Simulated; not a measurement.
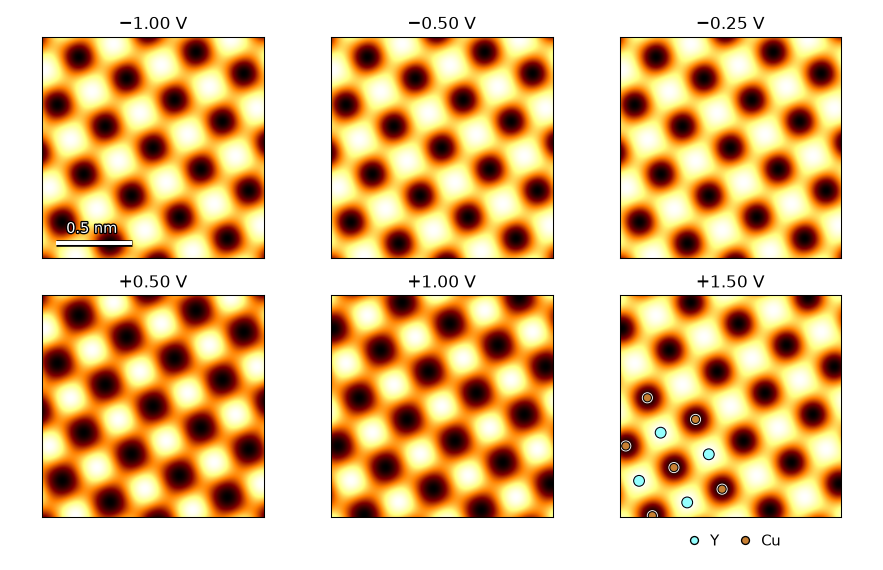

Constant-current images of YCu(100) (Pm-3m bulk, the cell from a database of computed structures, not from a measurement, 7 atomic planes (those closer than 0.6 Å count as one), 10 Å, Y-terminated, slab composition Y4Cu3) at 6 sample biases, each on its own colour scale; the last has the atoms seen from above drawn over one corner (deeper ones smaller).

Images follow the Tersoff–Hamann model: the current is the local density of the sample's states between the Fermi level and the bias, at the tip's centre. Bias windows are sharp sums over the levels of the k mesh.

Theory: DFT PBEsol, scalar-relativistic, plane waves, PAW. Cutoff 420 eV, 14 × 14 k-points, Gaussian smearing 0.1 eV, dipole correction. The slab is a cut without reconstruction beyond its cell, at the source's lattice constants, with its lower half held fixed and the rest relaxed. No spin polarisation. The run couldn't confirm all of its levels under its output density. The run warns that the functional's potential is rough in the thin density of the vacuum, where the tip is; weak contrasts and barriers may feel it.

### How do the images change with bias?

| bias | set point (e/Å³) | corrugation | brightest over |
| --- | --- | --- | --- |
| −1.00 V | 6.9 × 10⁻⁴ | 7 pm | sites above the Cu atoms 1.5 Å below the top plane |
| −0.50 V | 5.4 × 10⁻⁴ | 5 pm | sites above the Cu atoms 1.5 Å below the top plane |
| −0.25 V | 3.9 × 10⁻⁴ | 5 pm | sites above the Cu atoms 1.5 Å below the top plane |
| +0.50 V | 1.3 × 10⁻³ | 5 pm | sites above the Cu atoms 1.5 Å below the top plane |
| +1.00 V | 2.3 × 10⁻³ | 5 pm | top Y atoms |
| +1.50 V | 2.9 × 10⁻³ | 14 pm | top Y atoms |

The slab has states at the Fermi level, so this model gives a current down to small biases. Its work function (top face) is 3.38 eV.

The weakest contrasts here depend on the k mesh and on the tip.

Of two timed runs behind this (inputs of 7 atoms), the shorter needed 59 s of wall time and the longer 87 s, on one thread of Intel Xeon 6975P-C (Granite Rapids). Of these: PBEsol relaxation, 59 s. Launch command: `dft run input.yaml --threads 1 --pin off --max-ram 2211MiB --backend cpu --events-out ev --progress --plain --runs-dir out`. The hosts were shared, and the program was a development build.
